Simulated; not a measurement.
# N_i (6-fold void) (+1) in a 72-atom cell of GaN (P6_3mc), part 2 of 2

Aim: the structure, spin and electronic states of N_i (6-fold void) in GaN (P6_3mc) with charge +1. The model is a cell of 72 host atoms with 1 N put in.

Plane-wave PAW DFT, r2SCAN and PBEsol; relaxation and single points of a defect supercell at fixed charge in a uniform background.

So far: The starting structure; Geometry, r2SCAN.

### 2. Geometry, r2SCAN (continued)

Level of this step: plane-wave PAW DFT, r2SCAN; relaxation of all atoms of a defect supercell at fixed charge in a uniform background; PAW set soft_1.

Step by step:

| step | energy less that of the first step (eV) | largest force component (eV/Å) |
| --- | --- | --- |
| 1 | 0.0000 | 4.4502 |
| 2 | -2.9169 | 3.1758 |
| 3 | -4.3533 | 3.0279 |
| 4 | -5.1838 | 3.7820 |
| 5 | -5.9966 | 1.6454 |
| 6 | -6.6118 | 3.1864 |
| 7 | -7.3084 | 2.0656 |
| 8 | -7.6351 | 0.3038 |
| 9 | -7.6525 | 0.0699 |
| 10 | -7.6528 | 0.0188 |

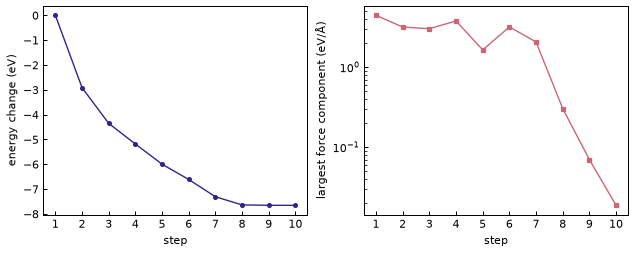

Energy and largest force along the relaxation.

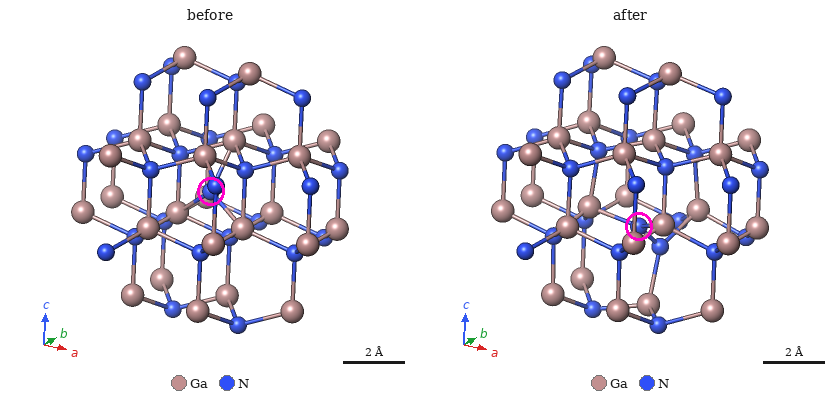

Before and after: the atoms that start within 5 Å of the centre. N73, which moves most, is ringed if it is among them.

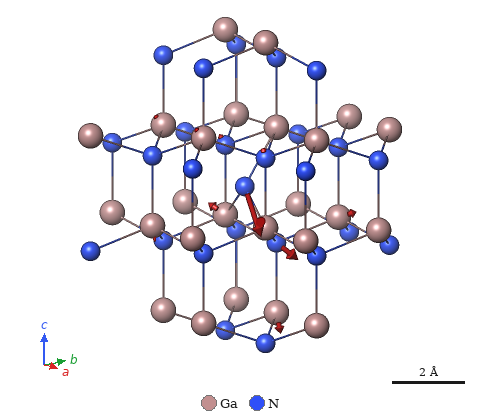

Displacements in the relaxation from the typed sites near the centre, scaled, the mean shift taken out; the longest in the cell stands for 1.28 Å.

The atoms that moved most (Å, from the sites as typed, ahead of the random displacement, the mean shift of all atoms taken out):

```csv
atom,dx,dy,dz,length
N73,0.005,0.408,-1.216,1.283
N68,-0.009,0.477,-0.372,0.605
Ga65,0.212,-0.191,0.166,0.330
Ga70,-0.007,0.069,-0.318,0.325
Ga41,-0.205,-0.192,0.162,0.325
Ga49,0.003,0.255,0.059,0.262
N55,-0.001,0.092,-0.088,0.128
N67,0.041,-0.044,0.107,0.123
```

The largest force component ends at 0.0188 eV/Å, within the tolerance of 0.02 eV/Å. The energy fell by 7.65 eV, counted from the randomly displaced start.

Neighbours of N73 at the end:

| atom | distance (Å) |
| --- | --- |
| N68 | 1.268 |
| Ga65 | 1.932 |
| Ga41 | 1.936 |
| Ga49 | 2.640 |
| Ga70 | 2.736 |
| N60 | 2.827 |
| N36 | 2.835 |
| N67 | 2.851 |
| N43 | 2.856 |
| Ga66 | 2.870 |

Among the atoms that came to bonding distance: N68–N73 1.27 Å (from 1.87).

### 3. Levels and charges at this geometry

The relaxed structure is kept and the sampling changed to a 2×2×2 shifted mesh. This run also reports how far each state near the gap is spread, and the spin density at the nuclei.

The sampling is now a 2×2×2 shifted mesh.

Input file qp1_M2.point/input.yaml:

```yaml
crystal:
  checkpoint: "../qp1_M2.relax.run"
  host: checkpoint
total_charge: 1
basis:
  ecutwfc: 500
  xc_grid: 2
hamiltonian:
  xc: r2scan
  pseudopotentials: { kind: paw, paw: { folder: soft_1 } }
kpoints:
  mp_grid: { grid: [2, 2, 2], shift: [0.5, 0.5, 0.5] }
magnetization:
  spin_polarized: true
  initial_magnetization: 2
  spin_locking: { lock_magnetization: hard }
scf:
  occupations: { method: fermi_dirac, width: 0.01 }
  max_iter: 60
output:
  forces: true
  eigenvalues: true
  charged_corrections:
    epsilon: [5.83, 5.83, 6.02]
    static_epsilon: [10.1, 10.1, 11.19]
    defect_position: [0.72109, 0.775513, 0.34375]
  eigenstates: { localisation: true }
  populations: true
  efg: {}
checkpoint:
  read: "../qp1_M2.relax.run"
  write: "../qp1_M2.point.run"
  compress: false
  write_wavefunctions: false
  write_every: 100000
```

Run with:

```bash
> dft run input.yaml --threads 6 --pin off --max-ram 37683MiB --backend cuda --events-out ev --progress --plain --runs-dir out
```

Numbers of over 12 decimals in the logs are rounded to 6 here.

The program printed:

```text
[...]
crystal.checkpoint: the structure is that of <dir>, a `relax` run, at its step 10: its result, under r2scan at a charge of 1 e; 73 atoms read, 0 with a starting moment; crystal.structure_sha256 for this input is
[...]
concurrent solve slots: 4 of 6 are kept, ahead of what memory takes: no pass of the eigensolver takes more rounds on 4
[...]
GPU FFT provider: cuFFT
GPU libraries: cuBLAS 13.8.2, cuFFT 12.4.0, cuSOLVER 12.3.4
Crystal: 73 atoms, lattice volume = 818.845 Å³
Basis set: ecut = 500 eV, 20899 PW (Γ), exchange–correlation on 144×144×160 points (8 copies of the dense FFT grid, shifted against one another)
Bands: 400, of which v1, the nominal top of the filled ones, is band 326 counted from 1 (325 counted from 0)
Symmetry: 1 space group operations
[...]
k-points: 4 of 8 (time reversal used)
[...]
Stability of the state it starts from, as read at its close in the collinear treatment: not read, because the mixer in use, unlike msr1, does not test its closes by its own steps (another_mixer); its run was given moments
Starting moments: Σ|m| = 2 μB on 73 of 73 sites; this step starts from the density that it was given
[...]
GPU buffer pool allocated for 414720 grid points (all kernels)
[...]
SCF iter  10: F=-150741.336673 eV  HF=-150741.336673 eV  |F-HF|=1.28e-8  |Δ(HF+E_count)|=   5.34e-8  Δρ=1.35e-6 (↑1.32e-6 ↓1.35e-6)  dr2=2.78e-8  dr2_τ=2.48e-10  dr2_m=5.14e-10  M=2.000 μB ∫|m|=2.140 μB  ethr=1.53e-11  ⟨swp⟩=3.0  Hψ=8434  notcnv=0
SCF 1 converged in 10 iterations: F = -150741.336673 eV  dr2 = 2.78e-8
[...]
this state was not tested for a lower state beside it, because the mixer in use, unlike msr1, does not test its closes by its own steps (another_mixer; see scf.mixing.algorithm and scf.lower_state_search)
SCF converged after 10 iterations
Magnetization: 2.0000 μB (327.0000 up, 325.0000 down)
Absolute magnetization: 2.1415 μB (∫|ρ↑−ρ↓|, with the PAW one-centre terms)
[...]
Per-site moments (μB) at R_I (Å): [(-9.848883032953704e-5, 0.799817), (-3.92505617574219e-5, 0.797392), (-0.000209522, 0.799090), [... 70 left out ...]
Free energy (F): -150741.336673 eV
[...]
Internal energy: -150741.336673 eV  (E = F + TS)
E sigma→0 (E₀):  -150741.336673 eV
Fermi energy:    10.644949 (↑ 11.335783, ↓ 10.439415) eV
[...]
--- Forces (eV/Å), atoms counted from 1 ---
  atom   1  Ga    -0.02001697     0.02325494    -0.00201898
  atom   2  Ga     0.01477699     0.00394421     0.00001804
  [... 30 atoms left out ...]
  atom  33  Ga    -0.03111541     0.01138204     0.00032515
  [... 1 atom left out ...]
  atom  35  N      0.01553375    -0.00407669     0.00150343
  [... 5 atoms left out ...]
  atom  41  Ga    -0.03169105    -0.03994727    -0.00170577
  [... 1 atom left out ...]
  atom  43  N      0.01243761     0.01343879     0.01830484
  [... 7 atoms left out ...]
  atom  51  N      0.00111422    -0.01673120    -0.01116289
  [... 13 atoms left out ...]
  atom  65  Ga     0.04193318    -0.02057056    -0.01313054
  atom  66  Ga    -0.00437419    -0.00139436     0.01547785
  atom  67  N      0.00405760    -0.00878252    -0.00707898
  atom  68  N      0.03450667    -0.13559645     0.13789137
  [... 4 atoms left out ...]
  atom  73  N     -0.04744580     0.13496432    -0.13760000
  max |Σ_I F_I| component: 5.62e-3 eV/Å
--- PAW observables at the nuclei: V_zz in 10²¹ V/m², potentials from the cell's mean, atoms counted from 1 ---
  [... 64 lines on atoms farther from the defect left out ...]
  atom  33  Ga V_zz =    -0.746099   η = 0.7635   by run symmetry: allowed
            electrostatic potential = -4135.353246 V   contact ρ = 191344.331596 e/Å³   contact ρ_s (e/Å³): all electrons -0.059432, valence -0.058071
  [... 2 lines on atoms farther from the defect left out ...]
  atom  35  N  V_zz =    -0.217895   η = 0.5170   by run symmetry: allowed
[...]
atom  41  Ga V_zz =   +11.347059   η = 0.1586   by run symmetry: allowed
[...]
atom  43  N  V_zz =    +0.996288   η = 0.7970   by run symmetry: allowed
[...]
atom  51  N  V_zz =    +0.854526   η = 0.2993   by run symmetry: allowed
[...]
atom  65  Ga V_zz =   +11.188385   η = 0.1555   by run symmetry: allowed
[...]
atom  66  Ga V_zz =    +1.073377   η = 0.8266   by run symmetry: allowed
[...]
atom  67  N  V_zz =    +1.015168   η = 0.7748   by run symmetry: allowed
[...]
atom  68  N  V_zz =    +1.947997   η = 0.0318   by run symmetry: allowed
[...]
atom  73  N  V_zz =    +1.917629   η = 0.2260   by run symmetry: allowed
[...]
F Makov-Payne    = n/a  (the rows are of the electrons' constant alone; dft place-levels tells what screens the charge)
[...]
--- Band table (eV; the first three rows and the last of 8) ---
[...]
[... further k-points left out ...]
--- Löwdin populations: 73 sites ---
  site symbol       q [e]    m [muB]
     0     Ga     12.1300    -0.0007
     1     Ga     12.1408    -0.0002
  [... 30 atoms left out ...]
    32     Ga     12.1243    -0.0024
  [... 1 atom left out ...]
    34      N      5.8110    -0.0006
  [... 5 atoms left out ...]
    40     Ga     12.1258     0.0083
  [... 1 atom left out ...]
    42      N      5.8133     0.0364
  [... 7 atoms left out ...]
    50      N      5.8079    -0.0049
  [... 13 atoms left out ...]
    64     Ga     12.1261     0.0089
    65     Ga     12.1310    -0.0015
    66      N      5.8134     0.0367
    67      N      5.2534     0.8358
  [... 4 atoms left out ...]
    72      N      5.2649     0.8162
  spilling = 0.001773 (of n_electrons = 652.000000)
```

It took 21 s on 1 × NVIDIA H100 80GB HBM3 with 6 threads of AMD EPYC 7R13 (Zen 3), shared host; peak memory 2.8 GiB; 99 s of CPU time.

Under r2SCAN at a 2×2×2 shifted mesh the largest force component on this structure is 0.14 eV/Å, so it isn't at rest in these settings.

States next to the filling edge at the first k-point, on the run's own zero (eigenstates.tsv). The participation number counts the atoms that a state is spread over, of 73; bands count from 0.

| spin | band | energy (eV) | occupation | participation | largest share on | share |
| --- | --- | --- | --- | --- | --- | --- |
| down | 319 | 8.873 | 1.00 | 42.5 | N8 | 0.05 |
| down | 320 | 8.936 | 1.00 | 41.2 | N48 | 0.05 |
| down | 321 | 8.979 | 1.00 | 45.8 | N64 | 0.04 |
| down | 322 | 9.001 | 1.00 | 40.5 | N63 | 0.04 |
| down | 323 | 9.217 | 1.00 | 44.8 | N15 | 0.04 |
| down | 324 | 9.258 | 1.00 | 43.6 | N16 | 0.04 |
| down | 325 | 11.588 | 0.00 | 4.1 | N68 | 0.40 |
| down | 326 | 11.703 | 0.00 | 4.2 | N73 | 0.39 |
| down | 327 | 13.442 | 0.00 | 68.2 | N12 | 0.02 |
| down | 328 | 14.152 | 0.00 | 50.0 | Ga41 | 0.05 |
| down | 329 | 14.219 | 0.00 | 57.2 | Ga65 | 0.04 |
| up | 321 | 8.954 | 1.00 | 44.3 | N64 | 0.05 |
| up | 322 | 8.990 | 1.00 | 40.1 | N63 | 0.04 |
| up | 323 | 9.197 | 1.00 | 44.9 | N15 | 0.04 |
| up | 324 | 9.244 | 1.00 | 42.8 | N16 | 0.04 |
| up | 325 | 9.697 | 1.00 | 5.4 | N68 | 0.32 |
| up | 326 | 9.859 | 1.00 | 5.6 | N73 | 0.31 |
| up | 327 | 13.420 | 0.00 | 68.0 | N12 | 0.02 |
| up | 328 | 14.128 | 0.00 | 49.8 | Ga41 | 0.05 |
| up | 329 | 14.197 | 0.00 | 57.3 | Ga65 | 0.04 |
| up | 330 | 14.364 | 0.00 | 59.2 | Ga65 | 0.04 |
| up | 331 | 14.528 | 0.00 | 65.1 | Ga49 | 0.03 |

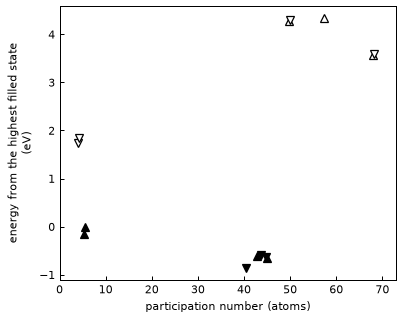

States next to the filling edge at the first k-point: energy against spread. Filled marks are occupied, open marks empty; triangles up and down are the spins.

Under r2SCAN at the first k-point of a 2×2×2 shifted mesh, the highest filled state is spin up, spread over 6 of 73 atoms, and the lowest empty one, 1.73 eV above it, is spin down, spread over 4 of 73 atoms.

Valence electrons by atom (Löwdin), nearest atoms first, with the excess over far atoms of the same element, which can also hold differences between inequivalent host sites (the log counts sites from 0):

| atom | distance from the centre (Å) | electrons | excess |
| --- | --- | --- | --- |
| N73 | 1.28 | 5.265 | -0.549 |
| Ga66 | 1.85 | 12.131 | -0.005 |
| N43 | 1.96 | 5.813 | 0.000 |
| N67 | 1.96 | 5.813 | 0.000 |
| Ga41 | 1.98 | 12.126 | -0.010 |
| Ga65 | 1.98 | 12.126 | -0.010 |
| N68 | 2.43 | 5.253 | -0.560 |
| N51 | 2.92 | 5.808 | -0.006 |

The largest moments in the atoms' spheres: N68 0.37, N73 0.36, N60 0.03, N52 0.03, N36 0.03, N4 0.03 μB.

Contact couplings A = (2/3) μ0 ge μB gN μN ρs / (2S h), for each element's most abundant magnetic isotope:

| atom | isotope | distance from the centre (Å) | contact spin density (e/Å³) | A (MHz) |
| --- | --- | --- | --- | --- |
| Ga49 | 69Ga | 3.16 | 0.736 | 58.7 |
| Ga65 | 69Ga | 1.98 | 0.713 | 56.8 |
| Ga41 | 69Ga | 1.98 | 0.709 | 56.5 |
| Ga70 | 69Ga | 4.01 | 0.659 | 52.5 |
| N73 | 14N | 1.28 | 0.804 | 19.2 |
| N68 | 14N | 2.43 | 0.793 | 19.0 |
| Ga9 | 69Ga | 4.32 | 0.194 | 15.5 |
| Ga57 | 69Ga | 4.32 | 0.183 | 14.6 |
| Ga66 | 69Ga | 1.85 | -0.118 | -9.4 |
| Ga33 | 69Ga | 2.94 | -0.0594 | -4.7 |

### 4. Single point, PBEsol

PBEsol on the same structure is run to see how far the result rests on the functional, though not on the errors that semilocal functionals share. This run also reports how far each state near the gap is spread, and the spin density at the nuclei.

qp1_M2.pbesol/input.yaml, as its differences from qp1_M2.point/input.yaml of step 3:

```diff
@@ -5,7 +5,7 @@
 basis:
-  ecutwfc: 500
+  ecutwfc: 420
   xc_grid: 2
 hamiltonian:
-  xc: r2scan
-  pseudopotentials: { kind: paw, paw: { folder: soft_1 } }
+  xc: pbesol
+  pseudopotentials: { kind: paw, paw: { folder: soft_1 }, xc_functional: pbe }
 kpoints:
@@ -30,4 +30,3 @@
 checkpoint:
-  read: "../qp1_M2.relax.run"
-  write: "../qp1_M2.point.run"
+  write: "../qp1_M2.pbesol.run"
   compress: false
```

The program printed:

```text
[...]
GPU FFT provider: cuFFT
GPU libraries: cuBLAS 13.8.2, cuFFT 12.4.0, cuSOLVER 12.3.4
Crystal: 73 atoms, lattice volume = 818.845 Å³
Basis set: ecut = 420 eV, 15995 PW (Γ), exchange–correlation on 128×128×144 points (8 copies of the dense FFT grid, shifted against one another)
Bands: 400, of which v1, the nominal top of the filled ones, is band 326 counted from 1 (325 counted from 0)
Symmetry: 1 space group operations
[...]
k-points: 4 of 8 (time reversal used)
[...]
Starting moments: Σ|m| = 2 μB on 2 of 73 sites
[...]
GPU buffer pool allocated for 294912 grid points (all kernels)
GPU transforms: local potential and band sums: pruned to the plane-wave sphere, on 64×64×72
[...]
atom  68  N  V_zz =    +1.703231   η = 0.8459   by run symmetry: allowed
[...]
atom  73  N  V_zz =    -1.783741   η = 0.8659   by run symmetry: allowed
[...]
--- Band table (eV; the first three rows and the last of 8) ---
[...]
[... further k-points left out ...]
--- Löwdin populations: 73 sites ---
  site symbol       q [e]    m [muB]
     0     Ga     12.2078    -0.0002
     1     Ga     12.2180    -0.0001
  [... 30 atoms left out ...]
    32     Ga     12.2023    -0.0018
  [... 1 atom left out ...]
    34      N      5.7368    -0.0003
  [... 5 atoms left out ...]
    40     Ga     12.2028     0.0164
  [... 1 atom left out ...]
    42      N      5.7384     0.0397
  [... 7 atoms left out ...]
    50      N      5.7339    -0.0035
  [... 13 atoms left out ...]
    64     Ga     12.2030     0.0169
    65     Ga     12.2102     0.0014
    66      N      5.7383     0.0402
    67      N      5.2247     0.7875
  [... 4 atoms left out ...]
    72      N      5.2344     0.7680
  spilling = 0.001580 (of n_electrons = 652.000000)
[key lines of the parts left out:]
SCF converged after 12 iterations
Magnetization: 2.0000 μB (327.0000 up, 325.0000 down)
Free energy (F): -148807.682280 eV
Fermi energy:    10.629355 (↑ 11.349828, ↓ 10.312832) eV
```

It took 16 s on 1 × NVIDIA H100 80GB HBM3 with 6 threads; peak memory 2.4 GiB; 68 s of CPU time.

Under PBEsol at a 2×2×2 shifted mesh the largest force component on this structure is 0.14 eV/Å, so it isn't at rest in these settings.

Under PBEsol at the first k-point of a 2×2×2 shifted mesh, the highest filled state is spin up, spread over 5 of 73 atoms, and the lowest empty one, 0.99 eV above it, is spin down, spread over 4 of 73 atoms.

The largest moments in the atoms' spheres: N68 0.33, N73 0.33, N60 0.04, N52 0.03, N36 0.03, N4 0.03 μB.

Contact couplings A = (2/3) μ0 ge μB gN μN ρs / (2S h), for each element's most abundant magnetic isotope:

```csv
atom,isotope,distance from the centre (Å),contact spin density (e/Å³),A (MHz)
Ga49,69Ga,3.16,0.814,64.9
Ga65,69Ga,1.98,0.791,63.0
Ga41,69Ga,1.98,0.786,62.6
Ga70,69Ga,4.01,0.737,58.8
Ga9,69Ga,4.32,0.242,19.3
```

From the caveats of place-levels on the r2SCAN run of this state at a 2×2×2 shifted mesh, each cut to its opening words:

- charge +1 (2 μB): flagged: stability check not made

### 5. Outcome

```json
{
  "charge": "+1",
  "total moment": "2.00 μB, locked in the input",
  "energy gained in the first finished relaxation of this state as set up": "7.65 eV, from the start as set up",
  "largest displacement from the places given at the start (r2SCAN)": "1.28 Å",
  "neighbours of N73 (r2SCAN)": "N 1.27, Ga 1.93, Ga 1.94, Ga 2.64, Ga 2.74, N 2.83, N 2.83, N 2.85, N 2.86, Ga 2.87 Å",
  "correction by place-levels, image charge and alignment (r2SCAN)": "0.32 eV",
  "highest filled state at the first k-point (r2SCAN, 2×2×2 shifted mesh)": "spin up, spread over 6 of 73 atoms",
  "lowest empty state at the first k-point (r2SCAN, 2×2×2 shifted mesh)": "1.73 eV above it, spin down, spread over 4 of 73 atoms",
  "largest contact hyperfine coupling (r2SCAN, 2×2×2 shifted mesh)": "59 MHz (69Ga, Ga49)",
  "highest filled state at the first k-point (PBEsol, 2×2×2 shifted mesh)": "spin up, spread over 5 of 73 atoms",
  "lowest empty state at the first k-point (PBEsol, 2×2×2 shifted mesh)": "0.99 eV above it, spin down, spread over 4 of 73 atoms",
  "largest contact hyperfine coupling (PBEsol, 2×2×2 shifted mesh)": "65 MHz (69Ga, Ga49)"
}
```

In words: At charge +1 the cell relaxes by 7.65 eV from its start (a figure that depends in part on that start) in its first finished relaxation; after the last one (r2SCAN) atoms stand up to 1.28 Å from the places given at the start; at the first k-point (r2SCAN, 2×2×2 shifted mesh) the highest filled state is spread over 6 of 73 atoms and the lowest empty one lies 1.73 eV above it. place-levels (r2SCAN) holds charge +1 at 2 μB (lowest) and 0 μB (0.81 eV over the lowest), and puts (+1/0) at 1.50 eV above the valence top, with a gap of 2.35 eV. The energy fell by 7.653 eV from the randomly displaced start; against the sites as typed, N73 ends farthest off, by 1.28 Å, once the mean shift is taken out. N73 ends 1.28 Å from where it was put, so the defect's name tells the start alone. Under r2SCAN at a 2×2×2 shifted mesh the largest force component on this structure is 0.14 eV/Å, so it isn't at rest in these settings. Against a neutral run at the same places, place-levels reads the difference in charge as narrow (0.59 Å where it is widest against the cell, wide from 1.43 Å); the carrier so read can be that of either run. Limits (r2SCAN results): r2SCAN makes the gap too small and tends to spread out bound carriers; force components of up to 0.14 eV/Å remain in a run at the final settings.

[Logs are printed without paths, hosts, clocks, repeated set-up lines and the standing remarks that a program may print on its own settings, such as how far it seeks lower states.]

[Hosts, paths, dates, database ids (printed as entryN), source tags and the programs' standing remarks are cut or masked in the printed files.]

[A defect's name tells the site on which it was built; relaxed atoms can leave that site.]

[For some hosts the program warned that the k-mesh of the response run may be too coarse for force constants and the static dielectric constant; such warnings are not shown here.]
